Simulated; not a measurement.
BiPbBrO₂: single-point calculation

The run: single-point calculation of BiPbBrO₂ (I4mm, 5 atoms in the cell). Method and program: DFT PBE, scalar-relativistic, plane waves, PAW, no spin polarisation.

The structure derives from a Materials Project entry. It belongs to a series of runs on one base structure; here: bands on a fine mesh, Fermi surface.

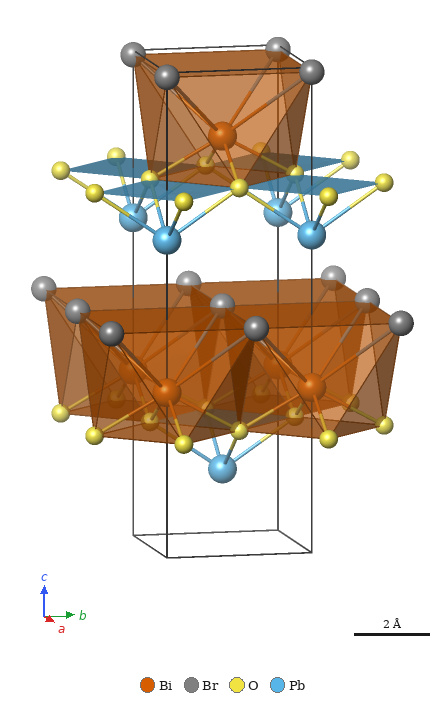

**Figure 1.** The input geometry (polyhedral view of the cell 2 times as large as that of the calculation, set on its symmetry axes, seen slightly off an axis; polyhedra are completed across the faces of the cell). An atom can appear more than once, as a periodic image.

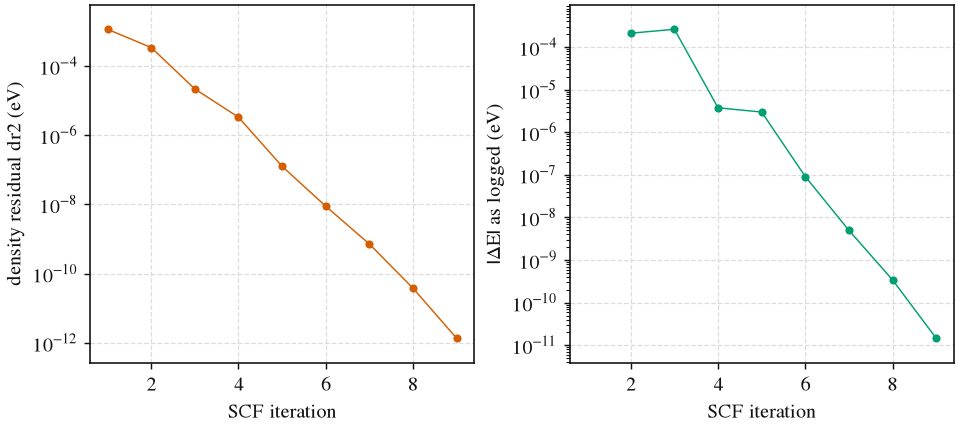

**Figure 2.** Convergence of the self-consistent field: density residual dr2 and size of the energy change against the SCF iteration. The residual falls at every step.

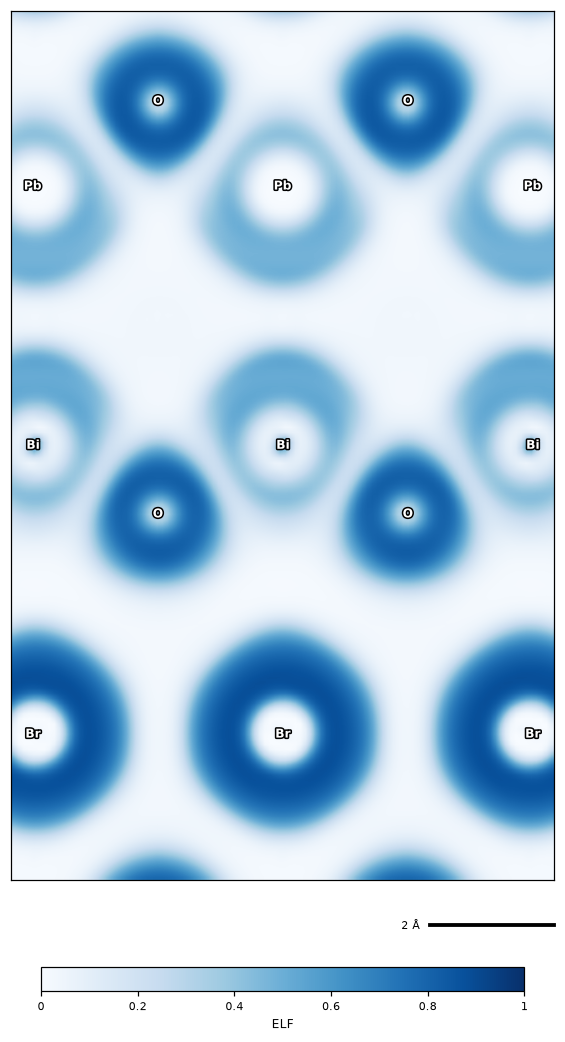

**Figure 3.** ELF on the (010) plane of the conventional cell. Atoms in the plane: Bi, Br, O and Pb. Bi–O (2.29 Å): the ELF peaks at about 0.80 in the valence shell of O, 0.6 Å from its nucleus, and drops to about 0.25 between the two atoms. Pb–O (2.42 Å): the ELF is about 0.15 at the midpoint. The strong features right at Bi lie inside the PAW spheres (semicore, d or f shells) and say nothing about bonding. Core electrons are frozen (PAW), so the fields are smoothed inside the atomic spheres.

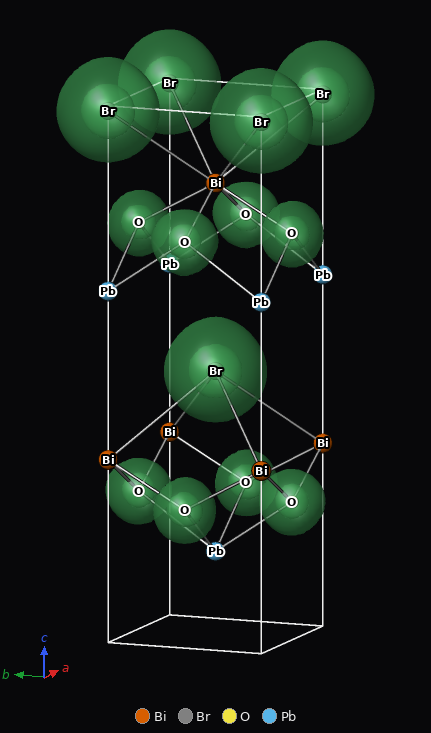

**Figure 4.** Isosurface of the ELF at 0.75 (green), seen at an oblique angle. Core shells and regions of very low density are left out. Sticks mark near contacts. The outline is the cell set on symmetry axes. Profiles from the grid: Bi–O (2.29 Å): the ELF peaks at about 0.80 in the valence shell of O, 0.6 Å from its nucleus, and drops to about 0.25 between the two atoms. Pb–O (2.42 Å): the ELF is about 0.15 at the midpoint.

These pictures come from the run below.

### Input file
```yaml
crystal:
  lattice:
    - [-2.0021104932, 2.0021104932, 6.6153123117]
    - [2.0021104932, -2.0021104932, 6.6153123117]
    - [2.0021104932, 2.0021104932, -6.6153123117]
  atoms:
    - { symbol: Bi, position: [0.3406556378, 0.3406556378, 0.0] }
    - { symbol: Br, position: [0.9904652015, 0.9904652015, 0.0] }
    - { symbol: O, position: [0.7571264002, 0.2571264002, 0.5] }
    - { symbol: O, position: [0.2571264002, 0.7571264002, 0.5] }
    - { symbol: Pb, position: [0.6546253604, 0.6546253604, 0.0] }
basis:
  ecutwfc: 420
  ecutrho_ratio: 4
kpoints:
  mp_grid: { grid: [10, 10, 10] }
hamiltonian:
  xc: pbe
scf:
  occupations: { method: gaussian, width: 0.05 }
output:
  forces: true
  stress: true
  eigenvalues: true
  eigenstates:
    nscf_kmesh: { grid: [16, 16, 16] }
    de_dk: true
    e_range: [-2.5, 4.304783025111]
  write_density: true
  write_potential: true
  elf: true
  volumetric_format: npy
```

Launched with:
```bash
dft run input.yaml --threads 8 --pin off --max-ram 15360MiB --backend cpu --events-out ev --progress --plain --runs-dir out
```

### Output
```
basis.fft_grid_basis auto: the FFT boxes are laid along the combinations [[1, -1, 0], [0, 1, 0], [1, 0, 1]] of the cell's own vectors, 5.663, 7.196 and 4.004 Å long. The dense box has 40×50×27 points. Along the cell's own vectors, as sized, it would have 50×50×50, 2.31 times as many. Of the 8 symmetry operations that the crystal satisfies within crystal.symmetry.tolerance (time reversal apart; of a slab, those that keep its plane) the dense box along the cell's own vectors carries 8, and the one as laid loses 7 of those. basis.fft_grid_basis: typed keeps the cell's own vectors: state it where this run's energies or levels are differenced outside the engine with another run's, or held beside a run that keeps those vectors. Those combinations have planes normal to reciprocal vector 3, as the cell's own vectors have. Each planar average written beside output.write_density, output.write_potential has a row for each plane of the box: 27. The volumetric files lie along those combinations, not along the cell's own vectors: a cube or XSF file states them, and fields.json those of NumPy files.
Engine: dft, aarch64-unknown-linux-gnu
Pseudopotentials: kind: paw
Pseudopotential: Bi, paw, valence charge 15, recommended cutoff 420 eV (normal), Bi.paw
Pseudopotential: Br, paw, valence charge 7, recommended cutoff 420 eV (normal), Br.paw
Pseudopotential: O, paw, valence charge 6, recommended cutoff 420 eV (normal), O.paw
Pseudopotential: Pb, paw, valence charge 14, recommended cutoff 420 eV (normal), Pb.paw
Functional definition: PBE
  parameter kappa = 0.804
  parameter beta = 0.06672455060314922
  exchange = pbe_x(kappa = kappa, mu = beta*pi^2/3)
  correlation = pbe_c(beta = beta)
Crystal: 5 atoms, lattice volume = 106.068 Å³
Basis set: ecut = 420 eV, 2067 PW (Γ), FFT grids on a1−a2, a2, a1+a3, exchange–correlation on 80×100×54 points (8 copies of the dense FFT grid, shifted against one another)
Bands: 29, of which v1, the nominal top of the filled ones, is band 24 counted from 1 (23 counted from 0)
Symmetry: 8 space group operations
Space group: I4mm (ITA 107), of the structure as read, at distance tolerance 4.7e-5 Å
k-points: 102 of 1000 (time reversal used)
Non-local potential: Bi, projectors of the file, l = 0: 2, l = 1: 2, l = 2: 2, l = 3: 2
Non-local potential: Br, projectors of the file, l = 0: 2, l = 1: 2, l = 2: 2
Non-local potential: O, projectors of the file, l = 0: 2, l = 1: 2, l = 2: 1
Non-local potential: Pb, projectors of the file, l = 0: 2, l = 1: 2, l = 2: 2, l = 3: 2
PAW form: soft (Blöchl's): semilocal exchange-correlation on the pseudo side does not see the compensation charge
PAW one-centre angular grid: Bi, 590 points (default); XC on 64 Gauss nodes
PAW one-centre angular grid: Br, 110 points (default); XC on 64 Gauss nodes
PAW one-centre angular grid: O, 110 points (default); XC on 64 Gauss nodes
PAW one-centre angular grid: Pb, 590 points (default); XC on 64 Gauss nodes
Initial density: superposition of atomic densities (neutral atoms: chi_scale 0, normalization atom), corrected by the library's trained network
Initial wavefunctions: pseudopotential atomic-orbital guess
Functional: x = pbe(κ = 0.804, μ = 0.2195149727645171), c = pbe(β = 0.06672455060314922)
SCF iter   1: F=—  HF=-28221.998399 eV  |F-HF|=—  |Δ(HF+E_count)|=         —  Δρ=1.26e-3  dr2=1.15e-3  ethr=1.77e-3  ⟨swp⟩=7.5  Hψ=14726  notcnv=0
preconditioner: auto → Resta (q_TF=auto, 2.391 Å⁻¹)  ε∞=3.5  [insulator: Δε(μ)=1.810 eV  Ē_g=15.922 eV  σ=0.050 eV  W_gap=1.00  n_scr=24 (ndim 8)  ℏωp=25.0 eV  f_vac=0.006  D(μ)=0.00/eV (n_scr^D=0)  ε∞_Penn≈3.5]
SCF iter   2: F=—  HF=-28221.998611 eV  |F-HF|=—  |Δ(HF+E_count)|=   2.12e-4  Δρ=6.74e-4  dr2=3.41e-4  ethr=2.39e-6  ⟨swp⟩=3.0  Hψ=7116  notcnv=0  defer=2
SCF iter   3: F=—  HF=-28221.998873 eV  |F-HF|=—  |Δ(HF+E_count)|=   2.62e-4  Δρ=1.61e-4  dr2=2.17e-5  ethr=7.10e-7  ⟨swp⟩=2.0  Hψ=5252  notcnv=0  defer=2
SCF iter   4: F=—  HF=-28221.998877 eV  |F-HF|=—  |Δ(HF+E_count)|=   3.76e-6  Δρ=5.65e-5  dr2=3.31e-6  ethr=4.52e-8  ⟨swp⟩=2.0  Hψ=5272  notcnv=0  defer=2
SCF iter   5: F=—  HF=-28221.998880 eV  |F-HF|=—  |Δ(HF+E_count)|=   2.99e-6  Δρ=9.33e-6  dr2=1.26e-7  ethr=6.90e-9  ⟨swp⟩=2.0  Hψ=5286  notcnv=0  defer=2
SCF iter   6: F=—  HF=-28221.998880 eV  |F-HF|=—  |Δ(HF+E_count)|=   9.13e-8  Δρ=2.73e-6  dr2=8.89e-9  ethr=2.63e-10  ⟨swp⟩=3.0  Hψ=5655  notcnv=0  defer=2
SCF iter   7: F=—  HF=-28221.998880 eV  |F-HF|=—  |Δ(HF+E_count)|=   4.98e-9  Δρ=8.97e-7  dr2=7.18e-10  ethr=1.85e-11  ⟨swp⟩=2.0  Hψ=3976  notcnv=0  defer=2
SCF iter   8: F=—  HF=-28221.998880 eV  |F-HF|=—  |Δ(HF+E_count)|=  3.42e-10  Δρ=2.02e-7  dr2=3.79e-11  ethr=1.49e-12  ⟨swp⟩=2.0  Hψ=5304  notcnv=0  defer=2
SCF iter   9: F=-28221.998880 eV  HF=-28221.998880 eV  |F-HF|=0.00e0  |Δ(HF+E_count)|=  1.46e-11  Δρ=4.04e-8  dr2=1.36e-12  ethr=1.00e-12  ⟨swp⟩=11.1  Hψ=17043  notcnv=0
SCF 1 converged in 9 iterations: F = -28221.998880 eV  dr2 = 1.36e-12
  greatest PAW one-centre occupation: 0.991 electrons in one spin orbital (limit 2), on the Bi atom at site 0 (counted from 0), in its partial waves of l = 2
NSCF: frozen V_eff on 349 k-points
SCF converged after 9 iterations
Free energy (F): -28221.998880 eV
Harris-Foulkes:  -28221.998880 eV  (|F-HF|=0.00e0)
Internal energy: -28221.998880 eV  (E = F + TS)
E sigma→0 (E₀):  -28221.998880 eV
Fermi energy:    8.181454 eV
--- Per-component energies (eV) ---
  E_band       = -185.722507
  E_kinetic    = 1070.284223
  E_local      = -4119.839505  (includes V_loc(G=0)·N_el)
  E_nonlocal   = 1081.099802
  E_hartree    = 1526.555734
  E_xc         = -784.811802
  E_vxc        = -569.057529  (∫ρ·V_xc dr)
  E_paw        = -23629.807207  (= ΣΔE_a)
  E_vpaw       = -701.325525  (= ΣTr[D̂ρ^β])
  E_aug_tail   = 0.004532  (compensation charges beyond the density's cutoff)
  E_ewald      = -3365.484656
  E_smearing   = -0.000000  (= −TS)
  E_closure    = -0.000000  (closes the sum)
  Σ components = -28221.998880   (vs F -28221.998880, Δ=0.00e0)
--- Forces (eV/Å), atoms counted from 1 ---
  atom   1  Bi     0.00000000     0.00000000     0.00113525
  atom   2  Br     0.00000000    -0.00000000    -0.00009036
  atom   3  O     -0.00000000     0.00000000    -0.00125881
  atom   4  O      0.00000000    -0.00000000    -0.00125881
  atom   5  Pb    -0.00000000     0.00000000     0.00147294
  max |Σ_I F_I| component: 2.12e-7 eV/Å
--- Stress (GPa, compression-positive) ---
        0.549140      -0.000000      -0.000000
       -0.000000       0.549140      -0.000000
       -0.000000       0.000000       0.553816
  P = ⅓ Tr σ = 0.5507 GPa (5.507 kbar)
--- Band table (eV; the first three rows and the last of 102) ---
  k-point 0: bands = ["-14.9711", "-14.8669", "-14.8484", "-14.8484", "-14.7791", "-10.7318", "-9.2090", "-7.9428", "-7.9428", "-7.9359", "-7.9186", "-7.4010", "-6.2666", "-1.5503", "1.4354", "3.1438", "3.1438", "5.6737", "5.8165", "5.9085", "5.9085", "6.2556", "6.2556", "7.0455", "9.0829", "12.0337", "12.7016", "12.7016", "13.9347"]
  k-point 1: bands = ["-14.9621", "-14.8703", "-14.8504", "-14.8482", "-14.7813", "-10.6424", "-9.2518", "-7.9506", "-7.9329", "-7.9240", "-7.9228", "-7.4137", "-6.2254", "-1.6096", "1.2479", "2.9834", "3.3705", "5.3848", "5.5619", "5.8296", "6.1258", "6.2131", "6.2159", "7.1232", "9.6652", "11.8357", "12.2492", "12.7584", "13.4249"]
  k-point 2: bands = ["-14.9426", "-14.8859", "-14.8481", "-14.8430", "-14.7874", "-10.3999", "-9.3698", "-7.9582", "-7.9388", "-7.9190", "-7.8651", "-7.4478", "-6.1246", "-1.8462", "0.8975", "2.7507", "3.9481", "4.6958", "4.8322", "6.0049", "6.0484", "6.2995", "6.5988", "7.0527", "10.2100", "11.3905", "12.1987", "12.5960", "13.1858"]
  k-point 101: bands = ["-14.9711", "-14.8670", "-14.8484", "-14.8484", "-14.7791", "-10.7257", "-9.2090", "-7.9425", "-7.9425", "-7.9338", "-7.9186", "-7.4009", "-6.3107", "-1.4190", "1.2992", "3.0993", "3.0993", "5.8211", "5.9226", "5.9755", "5.9755", "6.3301", "6.3301", "6.8511", "9.2794", "11.6473", "12.0468", "12.0468", "14.3856"]
--- Fermi surface from the table of eigenstates not read: on its mesh, or on one of the eight of every second point, the electrons fill whole bands (an insulator's do; a metal wants a denser output.eigenstates.nscf_kmesh) ---
```

### Key numbers

```tsv
quantity	value
outcome	converged
space group (tolerance 0.01 Å)	I4mm (107)
electrons treated	48
free energy	−28221.9989 eV
Fermi energy	8.181 eV
gap on the k-point mesh	1.80 eV
pressure	0.55 GPa
largest force (length of the vector)	0.001 eV/Å
hardware	8 threads of Arm Neoverse V2, 24 GiB of memory available, shared host
wall time	17 s (CPU time 2.2 min)
peak memory	0.95 GiB
```

### Notes

Spin–orbit coupling is left out, which matters for Bi and Pb.
